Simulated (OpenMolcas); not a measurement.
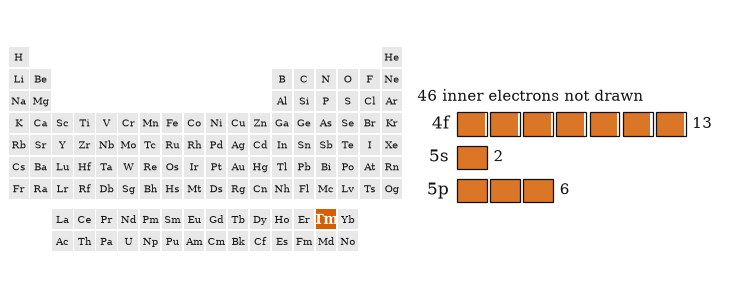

Left, the place of thulium in the periodic table; right, the outer shells of the leading configuration of the lowest level: a box for each of the 2l + 1 orbitals, shaded by the share of the shell that is filled, with the electron count at the right.

# Run report: Tm²⁺, multiconfigurational calculation

System: Tm²⁺, among 8 point charges of −1 e at 2.32 Å, hexagonal bipyramid (D6h), axial distortion 1.08, whose field is part of the energies.
Method: state-averaged SS-CASPT2, IPEA shift 0.25, imaginary shift 0.1 hartree, closed shells 5s 5p correlated, active space 13 electrons in the shell 4f, basis ANO-RCC-VTZP, DKH2 scalar Hamiltonian, spin-orbit coupling by RASSI with atomic mean-field integrals (OpenMolcas).

## Summary

- outcome: converged
- energy of the lowest spin-free term: −13558.94848 hartree
- energy of the lowest spin-orbit level: −13558.96541 hartree
- CASPT2 correlation energy: −1.2603 hartree
- largest spread among components of a term: 0.2 cm⁻¹
- lowest reference weight: 0.850
- hardware: 1 thread of Intel Xeon (Sapphire Rapids), 16 GiB of memory available, shared host
- wall time: 3.7 s

## Remarks

To bear in mind: point charges have no covalency.

## Input file
```
&GATEWAY
Coord
1

Tm 0.0 0.0 0.0
Basis=ANO-RCC-VTZP
Group=XYZ
NoMove
AngMom=0.0 0.0 0.0
AMFI
XField
4 Angstrom 0
2.320000 0.000000 0.000000 -1.000000
1.160000 2.009179 0.000000 -1.000000
1.160000 -2.009179 0.000000 -1.000000
0.000000 0.000000 2.505600 -1.000000
&SEWARD
&RASSCF
FileOrb=start.orb
Symmetry=2
Spin=2
nActEl=13 0 0
Inactive=15 12
Ras2=0 7
CIRoot=7 7 1
SDav=7
CIMx=300
Iter=120 100
PrWF=0.3
OrbListing=Nothing
MaxOrb=0
>>> COPY $Project.JobIph JOB001
&RASSI
NrOfJobIphs=1 7
1 2 3 4 5 6 7
IphNames
JOB001
EJob
SpinOrbit
DIPRint=1.0
SOCoupling=1000.0
Subsets=2
Property=9
'ANGMOM' 1 'ANGMOM' 2 'ANGMOM' 3 'MLTPL  1' 1 'MLTPL  1' 2 'MLTPL  1' 3
'AMFI' 1 'AMFI' 2 'AMFI' 3
SOProperty=3
'ANGMOM' 1 'ANGMOM' 2 'ANGMOM' 3
>>> COPY JOB001 $Project.JobIph
&CASPT2
Multistate=7 1 2 3 4 5 6 7
NoMult
Frozen=14 9
IPEA=0.25
Imaginary=0.1
MaxIter=60
WThr=0.0 0.3 0.05
PrWF=0.5
NoMix
```

The file start.orb holds starting orbitals from an earlier step. A driver script formed the levels outside the program, from RASSI's spin-orbit matrix and the CASPT2 energies (for multi-state variants, the effective Hamiltonian), averaged over the components of each term or state. The log and the time are those of the CASPT2 step.

Launched with:
```bash
OMP_NUM_THREADS=1 MOLCAS_MEM=2252 MOLCAS_PROJECT=a pymolcas a.inp > a.log  # once for each step of the input, in one work folder
```

## Log (extracts)
```
--- CASPT2 ---
Orbital specifications:
      -----------------------

      Symmetry species                           1   2
                                                ag  au
      Frozen orbitals                           14   9
      Inactive orbitals                          1   3
      Active orbitals                            0   7
      Secondary orbitals                        36  34
      Deleted orbitals                           0   0
      Number of basis functions                 51  53
Type of calculation                        SS-CASPT2
      Fock operator                              state-specific
      IPEA shift                                 0.25
      Real shift                                 0.00
      Imaginary shift                            0.10
      The input orbitals will be transformed to quasi-canonical
Reference energy:      -13557.6881374460
      E2 (Non-variational):      -1.2599562884
      Shift correction:          -0.0003877093
      E2 (Variational):          -1.2603439977
      Total energy:          -13558.9484814438
      Residual norm:              0.0000009822
      Reference weight:           0.85018
      Contributions to the CASPT2 correlation energy
      Active & Virtual Only:         -0.6936080801
      One Inactive Excited:          -0.3984021215
      Two Inactive Excited:          -0.1679460868
Reference energy:      -13557.6875957372
      E2 (Non-variational):      -1.2595939045
      Shift correction:          -0.0003878951
      E2 (Variational):          -1.2599817996
      Total energy:          -13558.9475775367
      Residual norm:              0.0000000895
      Reference weight:           0.85022
      Contributions to the CASPT2 correlation energy
      Active & Virtual Only:         -0.6933459032
      One Inactive Excited:          -0.3982957055
      Two Inactive Excited:          -0.1679522958
::    CASPT2 Root  1     Total energy: -13558.94848144
::    CASPT2 Root  2     Total energy: -13558.94757754
::    CASPT2 Root  3     Total energy: -13558.94099819
::    CASPT2 Root  4     Total energy: -13558.94099708
::    CASPT2 Root  5     Total energy: -13558.93986965
::    CASPT2 Root  6     Total energy: -13558.93987004
::    CASPT2 Root  7     Total energy: -13558.93952244
```

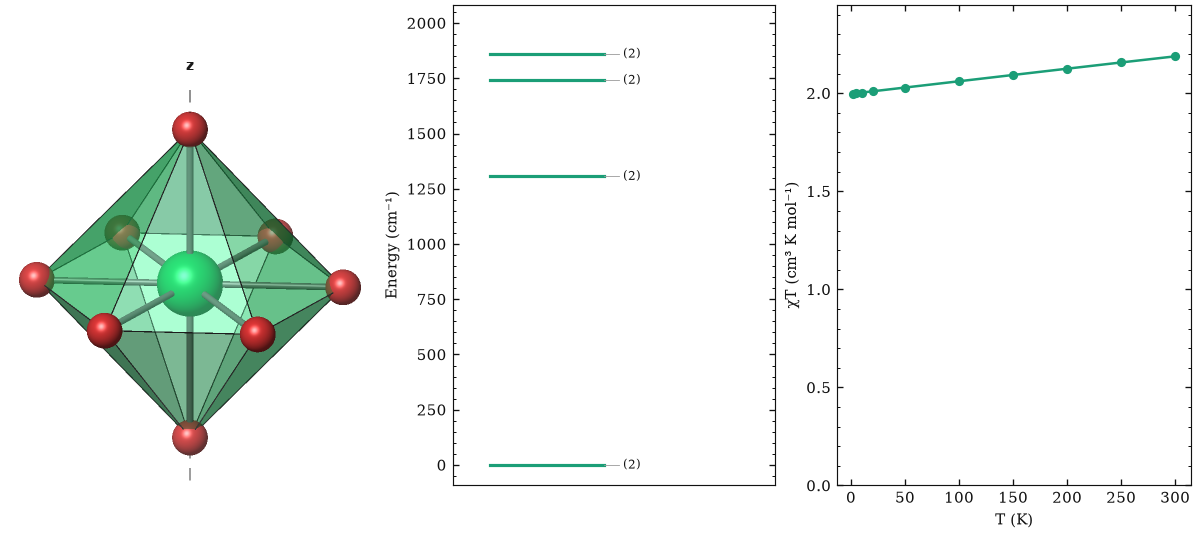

Tm²⁺ (4f¹³) among 8 point charges of −1 e at 2.32 Å, arranged as: hexagonal bipyramid (D6h), axial distortion 1.08, with its levels and susceptibility. Labels give the representation in O, Td, D4 or D3 as the site allows (double group for half-integer spin) where it could be assigned and, in brackets, the degeneracy; spin-free states, where drawn, share the zero of the spin-orbit levels. Powder susceptibility by Van Vleck's formula. The ground level is a Kramers doublet, 100 % from states of spin multiplicity 2, effective J = 3.50, with |mJ| = 7/2 the largest share (100 %). Its principal g values are 0.22, 0.22 and 7.99, easy-axis. The next level lies at 1,310 cm⁻¹. The lowest J multiplet spreads over 1,860 cm⁻¹. χT is 2.00 cm³ K mol⁻¹ at 2 K and 2.19 at 300 K, an effective moment of 4.18 μB.
